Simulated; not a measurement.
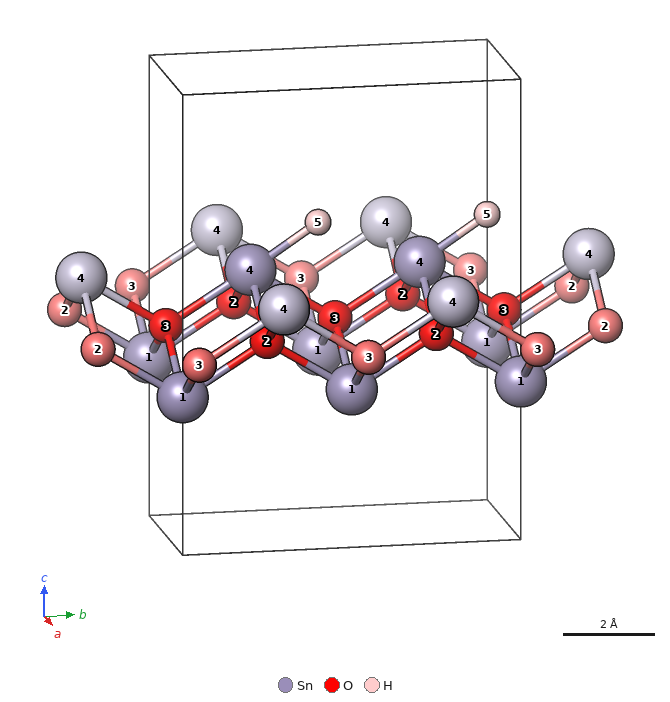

Fig. 1: The input geometry (ball-and-stick view of the 1 × 2 repeat of the cell, with the vacuum cut short, seen slightly off an axis; neighbours outside the cell are drawn fainter; atoms are numbered from 1 in the order of the input). An atom can appear more than once, as a periodic image.

Sn₂HO₂: geometry relaxation (part 1 of 3)

Sn₂HO₂ (slab, 5 atoms in the cell), computed with DFT PBE+D3(BJ), scalar-relativistic, plane waves, PAW, PAW set soft_1, spin-polarised.

The structure derives from an entry of the Crystallography Open Database. The input holds or restrains some coordinates. Forces given for the steps count only the free coordinates. Figures and captions count atoms from 1; the log counts them from 0 in places.

**The input**
```yaml
crystal:
  lattice:
    - [3.82015263, 0.0002954461, 0.0]
    - [-0.0003145178, 3.8201526285, 0.0]
    - [0.0, 0.0, 17.8630377374]
  atoms:
    - { symbol: Sn, position: [0.9999452828, 0.9999452828, 0.223926079] }
    - { symbol: O, position: [0.9999460977, 0.4999460977, 0.2900693009] }
    - { symbol: O, position: [0.4999460977, 0.9999460977, 0.2900693009] }
    - { symbol: Sn, position: [0.4999452828, 0.4999452828, 0.3562125228] }
    - { symbol: H, position: [0.6249452828, 0.8749452828, 0.4194606598], spin: 1.0 }
basis:
  ecutwfc: 420
kpoints:
  mp_grid: { grid: [7, 7, 1] }
hamiltonian:
  xc: pbe
  pseudopotentials: { kind: paw, paw: { folder: soft_1 } }
  dispersion: d3bj
scf:
  occupations: { method: gaussian, width: 0.05 }
output:
  forces: true
  eigenvalues: true
  populations: true
  write_density: true
  write_potential: true
  elf: true
  volumetric_format: npy
magnetization:
  spin_polarized: true
relax:
  adjacent_minimum: "off"
  f_tol: 0.025
  max_steps: 16
  constraints: [{ sites: [0, 1, 2, 3] }, { sites: [4], fix: xy }]
efield:
  axis: 3
  dipole_correction: true
  ramp_width: 0.04
```

Machine: 1 thread of AMD EPYC (Zen 5), 32 GiB of memory available, shared host.

Launch command:
```bash
dft run input.yaml --threads 1 --pin off --max-ram 3072MiB --backend cpu --events-out ev --progress --plain --runs-dir out
```

**Log**
```
Engine: dft, x86_64-unknown-linux-gnu
Pseudopotentials: kind: paw
Pseudopotential: Sn, paw, valence charge 14, recommended cutoff 420 eV (normal), [file]
Pseudopotential: O, paw, valence charge 6, recommended cutoff 420 eV (normal), [file]
Pseudopotential: H, paw, valence charge 1, recommended cutoff 420 eV (normal), [file]
Functional definition: PBE
  parameter kappa = 0.804
  parameter beta = 0.06672455060314922
  exchange = pbe_x(kappa = kappa, mu = beta*pi^2/3)
  correlation = pbe_c(beta = beta)
Crystal: 5 atoms, lattice volume = 260.685 Å³
Basis set: ecut = 420 eV, 5099 PW (Γ), exchange–correlation on 54×54×240 points (8 copies of the dense FFT grid, shifted against one another)
Bands: 26, of which v1, the nominal top of the filled ones, is band 21 counted from 1 (20 counted from 0)
Symmetry: 1 space group operations
k-points: 25 of 49 (time reversal used)
Non-local potential: Sn, projectors of the file, l = 0: 2, l = 1: 2, l = 2: 2, l = 3: 1
Non-local potential: O, projectors of the file, l = 0: 2, l = 1: 2, l = 2: 1
Non-local potential: H, projectors of the file, l = 0: 2, l = 1: 1
PAW form: soft (Blöchl's): semilocal exchange-correlation on the pseudo side does not see the compensation charge
PAW one-centre angular grid: Sn, 590 points (default); XC on 64 Gauss nodes
PAW one-centre angular grid: O, 110 points (default); XC on 64 Gauss nodes
PAW one-centre angular grid: H, 110 points (default); XC on 64 Gauss nodes
Initial density: superposition of atomic densities (neutral atoms: chi_scale 0, normalization atom)
Starting moments: Σ|m| = 1 μB on 1 of 5 sites
Initial wavefunctions: pseudopotential atomic-orbital guess
Functional: x = pbe(κ = 0.804, μ = 0.2195149727645171), c = pbe(β = 0.06672455060314922)
SCF iter   1: F=—  HF=-13201.730091 eV  |F-HF|=—  |Δ(HF+E_count)|=         —  Δρ=3.68e-2 (↑3.68e-2 ↓3.66e-2)  dr2=1.62e1  dr2_m=7.63e-2  M=0.613 μB ∫|m|=0.664 μB  β_m=0.30  ethr=3.10e-3  p=0.000 e·Å  D=5.67e-6 V/Å  ΔV_dip=-0.00 eV  dr2_dipole=1.62e-3  V_vac-E_F(+/−)=5.73/5.73 eV  ⟨swp⟩=7.8  Hψ=6614  notcnv=0
efield: sawtooth ramp at fractional position 0.8017 (placed from the atoms, in the widest stretch of the axis that holds none; the zero of the levels goes with the place), width 0.0400; the density the first Hamiltonian is built on has a dipole p = 0.000 e·Å; the dipole correction subtracts the counter field D = 5.67e-6 V/Å, which shifts the + side's vacuum level by -0.00 eV against the − side's; the planar-averaged density in the ramp window peaks in size at 2.6e-6 e/Å³
preconditioner: auto → LDOS  [metal: Δε(μ)=0.025 eV  Ē_g=18.306 eV  σ=0.050 eV  W_gap=0.27  n_scr=38 (ndim 8)  ℏωp=14.7 eV  f_vac=0.626  D(μ)=1.52/eV (n_scr^D=4)]
spin=Collinear: LDOS preconditioning applied to the charge; magnetization (m = ρ↑ − ρ↓) channel mixes plain (no charge-response kernel on spin).
SCF iter   2: F=—  HF=-13199.138269 eV  |F-HF|=—  |Δ(HF+E_count)|=    2.59e0  Δρ=2.01e-2 (↑1.84e-2 ↓2.01e-2)  dr2=4.76e0  dr2_m=7.97e-2  M=0.429 μB ∫|m|=0.490 μB  β_m=0.30  ethr=3.10e-3  p=-0.126 e·Å  D=-8.73e-2 V/Å  ΔV_dip=1.56 eV  dr2_dipole=5.73e-2  V_vac-E_F(+/−)=5.43/3.87 eV  ⟨swp⟩=3.0  Hψ=2598  notcnv=0  defer=60  κ⁻¹=1.0e0(r=1)
SCF iter   3: F=—  HF=-13198.360152 eV  |F-HF|=—  |Δ(HF+E_count)|=   7.78e-1  Δρ=1.10e-2 (↑8.07e-3 ↓1.10e-2)  dr2=9.04e-1  dr2_m=5.92e-2  M=0.423 μB ∫|m|=0.464 μB  β_m=0.30  ethr=3.10e-3  p=-0.161 e·Å  D=-1.12e-1 V/Å  ΔV_dip=1.99 eV  dr2_dipole=1.33e-1  V_vac-E_F(+/−)=4.74/2.75 eV  ⟨swp⟩=2.8  Hψ=2462  notcnv=0  defer=65  κ⁻¹=1.4e-2(r=2)
SCF iter   4: F=—  HF=-13198.294995 eV  |F-HF|=—  |Δ(HF+E_count)|=   6.52e-2  Δρ=8.13e-3 (↑5.32e-3 ↓8.13e-3)  dr2=2.56e-1  dr2_m=6.72e-2  M=0.182 μB ∫|m|=0.262 μB  β_m=0.30  ethr=2.20e-3  p=0.002 e·Å  D=1.50e-3 V/Å  ΔV_dip=-0.03 eV  dr2_dipole=2.68e-2  V_vac-E_F(+/−)=4.12/4.15 eV  ⟨swp⟩=3.7  Hψ=3051  notcnv=0  defer=63  κ⁻¹=3.5e-3(r=3)
SCF iter   5: F=—  HF=-13198.328535 eV  |F-HF|=—  |Δ(HF+E_count)|=   3.35e-2  Δρ=6.36e-3 (↑3.36e-3 ↓6.36e-3)  dr2=1.11e-1  dr2_m=4.41e-2  M=0.143 μB ∫|m|=0.213 μB  β_m=0.30  ethr=6.25e-4  p=-0.018 e·Å  D=-1.25e-2 V/Å  ΔV_dip=0.22 eV  dr2_dipole=1.23e-2  V_vac-E_F(+/−)=4.17/3.95 eV  ⟨swp⟩=2.9  Hψ=1787  notcnv=0  defer=59  κ⁻¹=4.7e-4(r=4)
SCF iter   6: F=—  HF=-13198.366862 eV  |F-HF|=—  |Δ(HF+E_count)|=   3.83e-2  Δρ=4.96e-3 (↑2.56e-3 ↓4.96e-3)  dr2=6.62e-2  dr2_m=2.63e-2  M=0.143 μB ∫|m|=0.191 μB  β_m=0.30  ethr=2.71e-4  p=-0.021 e·Å  D=-1.46e-2 V/Å  ΔV_dip=0.26 eV  dr2_dipole=7.06e-3  V_vac-E_F(+/−)=4.31/4.05 eV  ⟨swp⟩=2.6  Hψ=1783  notcnv=0  defer=61  κ⁻¹=1.4e-4(r=5)
SCF iter   7: F=—  HF=-13198.377180 eV  |F-HF|=—  |Δ(HF+E_count)|=   1.03e-2  Δρ=3.42e-3 (↑2.14e-3 ↓3.42e-3)  dr2=2.30e-2  dr2_m=1.66e-2  M=0.143 μB ∫|m|=0.177 μB  β_m=0.30  ethr=1.61e-4  p=-0.022 e·Å  D=-1.55e-2 V/Å  ΔV_dip=0.28 eV  dr2_dipole=6.26e-3  V_vac-E_F(+/−)=4.33/4.05 eV  ⟨swp⟩=2.3  Hψ=1750  notcnv=0  defer=61  κ⁻¹=7.9e-5(r=6)
SCF iter   8: F=—  HF=-13198.385502 eV  |F-HF|=—  |Δ(HF+E_count)|=   8.32e-3  Δρ=2.32e-3 (↑1.90e-3 ↓2.32e-3)  dr2=2.05e-3  dr2_m=1.03e-2  M=0.143 μB ∫|m|=0.167 μB  β_m=0.69  ethr=5.61e-5  p=-0.045 e·Å  D=-3.11e-2 V/Å  ΔV_dip=0.56 eV  dr2_dipole=2.74e-4  V_vac-E_F(+/−)=4.45/3.90 eV  ⟨swp⟩=2.9  Hψ=1741  notcnv=0  defer=61
Mixer restart at iter 8: flushing history
spin-set hold released at iteration 8 (site moments contracting): the magnetisation degrees of freedom join the quasi-Newton model from the next iteration; the mixer history was flushed
SCF iter   9: F=—  HF=-13198.399206 eV  |F-HF|=—  |Δ(HF+E_count)|=   1.37e-2  Δρ=1.33e-3 (↑8.91e-4 ↓1.33e-3)  dr2=1.21e-3  dr2_m=2.81e-3  M=0.142 μB ∫|m|=0.154 μB  β_m=0.46  ethr=5.01e-6  p=-0.049 e·Å  D=-3.38e-2 V/Å  ΔV_dip=0.60 eV  dr2_dipole=7.03e-5  V_vac-E_F(+/−)=4.50/3.90 eV  ⟨swp⟩=2.9  Hψ=2104  notcnv=0  defer=61
density mixer auto → msr1: a metal under ldos (density of states about μ 0.29 of a free-electron gas's, 38 screened modes)
SCF iter  10: F=—  HF=-13198.405248 eV  |F-HF|=—  |Δ(HF+E_count)|=   6.04e-3  Δρ=4.06e-4 (↑1.81e-4 ↓4.06e-4)  dr2=5.65e-4  dr2_m=1.52e-4  M=0.114 μB ∫|m|=0.120 μB  β_m=0.52  ethr=2.96e-6  p=-0.050 e·Å  D=-3.48e-2 V/Å  ΔV_dip=0.62 eV  dr2_dipole=5.62e-5  V_vac-E_F(+/−)=4.53/3.90 eV  ⟨swp⟩=3.3  Hψ=2339  notcnv=0  defer=61
SCF iter  11: F=—  HF=-13198.405902 eV  |F-HF|=—  |Δ(HF+E_count)|=   6.55e-4  Δρ=1.80e-4 (↑1.72e-4 ↓1.80e-4)  dr2=2.15e-4  dr2_m=4.16e-5  M=0.097 μB ∫|m|=0.102 μB  β_m=0.70  ethr=1.38e-6  p=-0.052 e·Å  D=-3.64e-2 V/Å  ΔV_dip=0.65 eV  dr2_dipole=9.34e-7  V_vac-E_F(+/−)=4.53/3.88 eV  ⟨swp⟩=2.0  Hψ=1790  notcnv=0  defer=61
SCF iter  12: F=—  HF=-13198.406105 eV  |F-HF|=—  |Δ(HF+E_count)|=   2.03e-4  Δρ=1.01e-4 (↑1.01e-4 ↓9.14e-5)  dr2=3.80e-5  dr2_m=1.62e-5  M=0.081 μB ∫|m|=0.085 μB  β_m=0.85  ethr=5.25e-7  p=-0.052 e·Å  D=-3.62e-2 V/Å  ΔV_dip=0.65 eV  dr2_dipole=3.14e-6  V_vac-E_F(+/−)=4.53/3.88 eV  ⟨swp⟩=2.2  Hψ=1706  notcnv=0  defer=61
SCF iter  13: F=—  HF=-13198.406155 eV  |F-HF|=—  |Δ(HF+E_count)|=   4.95e-5  Δρ=4.49e-5 (↑4.09e-5 ↓4.49e-5)  dr2=3.29e-6  dr2_m=3.69e-6  M=0.071 μB ∫|m|=0.073 μB  β_m=0.83  ethr=3.81e-8  p=-0.053 e·Å  D=-3.66e-2 V/Å  ΔV_dip=0.65 eV  dr2_dipole=2.28e-10  V_vac-E_F(+/−)=4.53/3.88 eV  ⟨swp⟩=22.8  Hψ=15420  notcnv=0
SCF iter  14: F=—  HF=-13198.406165 eV  |F-HF|=—  |Δ(HF+E_count)|=   1.07e-5  Δρ=3.18e-5 (↑3.18e-5 ↓3.09e-5)  dr2=3.38e-7  dr2_m=2.29e-6  M=0.067 μB ∫|m|=0.069 μB  β_m=0.80  ethr=8.01e-9  p=-0.053 e·Å  D=-3.65e-2 V/Å  ΔV_dip=0.65 eV  dr2_dipole=7.89e-9  V_vac-E_F(+/−)=4.53/3.88 eV  ⟨swp⟩=16.2  Hψ=12228  notcnv=0
SCF iter  15: F=—  HF=-13198.406172 eV  |F-HF|=—  |Δ(HF+E_count)|=   6.74e-6  Δρ=2.57e-5 (↑2.57e-5 ↓2.47e-5)  dr2=1.45e-7  dr2_m=1.49e-6  M=0.064 μB ∫|m|=0.066 μB  β_m=0.90  ethr=8.24e-10  p=-0.053 e·Å  D=-3.65e-2 V/Å  ΔV_dip=0.65 eV  dr2_dipole=1.97e-9  V_vac-E_F(+/−)=4.53/3.88 eV  ⟨swp⟩=14.3  Hψ=11949  notcnv=0
SCF iter  16: F=—  HF=-13198.406178 eV  |F-HF|=—  |Δ(HF+E_count)|=   5.90e-6  Δρ=2.08e-5 (↑2.08e-5 ↓1.95e-5)  dr2=1.65e-7  dr2_m=9.39e-7  M=0.060 μB ∫|m|=0.062 μB  β_m=0.27  ethr=3.55e-10  p=-0.053 e·Å  D=-3.66e-2 V/Å  ΔV_dip=0.65 eV  dr2_dipole=8.15e-10  V_vac-E_F(+/−)=4.53/3.88 eV  ⟨swp⟩=14.6  Hψ=12267  notcnv=0
SCF iter  17: F=—  HF=-13198.406183 eV  |F-HF|=—  |Δ(HF+E_count)|=   5.15e-6  Δρ=1.49e-5 (↑1.49e-5 ↓1.47e-5)  dr2=1.76e-7  dr2_m=4.78e-7  M=0.055 μB ∫|m|=0.057 μB  β_m=0.73  ethr=3.55e-10  p=-0.053 e·Å  D=-3.66e-2 V/Å  ΔV_dip=0.65 eV  dr2_dipole=1.11e-8  V_vac-E_F(+/−)=4.53/3.88 eV  ⟨swp⟩=15.1  Hψ=12088  notcnv=0
SCF iter  18: F=—  HF=-13198.406190 eV  |F-HF|=—  |Δ(HF+E_count)|=   7.15e-6  Δρ=6.24e-6 (↑6.07e-6 ↓6.24e-6)  dr2=1.10e-7  dr2_m=7.38e-8  M=0.045 μB ∫|m|=0.046 μB  β_m=0.73  ethr=3.55e-10  p=-0.053 e·Å  D=-3.66e-2 V/Å  ΔV_dip=0.65 eV  dr2_dipole=1.37e-8  V_vac-E_F(+/−)=4.53/3.88 eV  ⟨swp⟩=16.5  Hψ=12680  notcnv=0
SCF iter  19: F=—  HF=-13198.406192 eV  |F-HF|=—  |Δ(HF+E_count)|=   1.52e-6  Δρ=3.16e-6 (↑2.83e-6 ↓3.16e-6)  dr2=1.36e-8  dr2_m=1.98e-8  M=0.040 μB ∫|m|=0.041 μB  β_m=0.86  ethr=2.67e-10  p=-0.053 e·Å  D=-3.66e-2 V/Å  ΔV_dip=0.65 eV  dr2_dipole=1.43e-11  V_vac-E_F(+/−)=4.53/3.88 eV  ⟨swp⟩=15.0  Hψ=12136  notcnv=0
SCF iter  20: F=-13198.406192 eV  HF=-13198.406192 eV  |F-HF|=1.33e-8  |Δ(HF+E_count)|=   4.80e-7  Δρ=1.76e-6 (↑1.35e-6 ↓1.76e-6)  dr2=4.35e-9  dr2_m=5.12e-9  M=0.036 μB ∫|m|=0.037 μB  ethr=3.32e-11  p=-0.053 e·Å  D=-3.66e-2 V/Å  ΔV_dip=0.65 eV  dr2_dipole=6.87e-11  V_vac-E_F(+/−)=4.53/3.88 eV  ⟨swp⟩=14.2  Hψ=11940  notcnv=0
SCF 1 converged in 20 iterations: F = -13198.406192 eV  dr2 = 4.35e-9
  greatest PAW one-centre occupation: 0.993 electrons in one spin orbital (limit 2), on the Sn atom at site 0 (counted from 0), in its partial waves of l = 2
relax step   1: F+E_penalty+E_count = -13198.40619222 eV  Δ(F+E_penalty+E_count) = +0.000e0 eV  max|allowed force component| = 2.660e-1 eV/Å  Δτ_max = 0.0000 Å  (20 SCF iters, dr2 threshold 1.56e-5 eV, accepted)
Initial density: handed on by an earlier stage of this run
Starting moments: Σ|m| = 1 μB on 1 of 5 sites; this step starts from the density that it was given
Initial wavefunctions: those handed on with the density
iter 1 solved again at ethr=5.65e-5 eV; its pass at ethr=3.10e-3 eV (dr2=2.32e-2 eV) is discarded
```
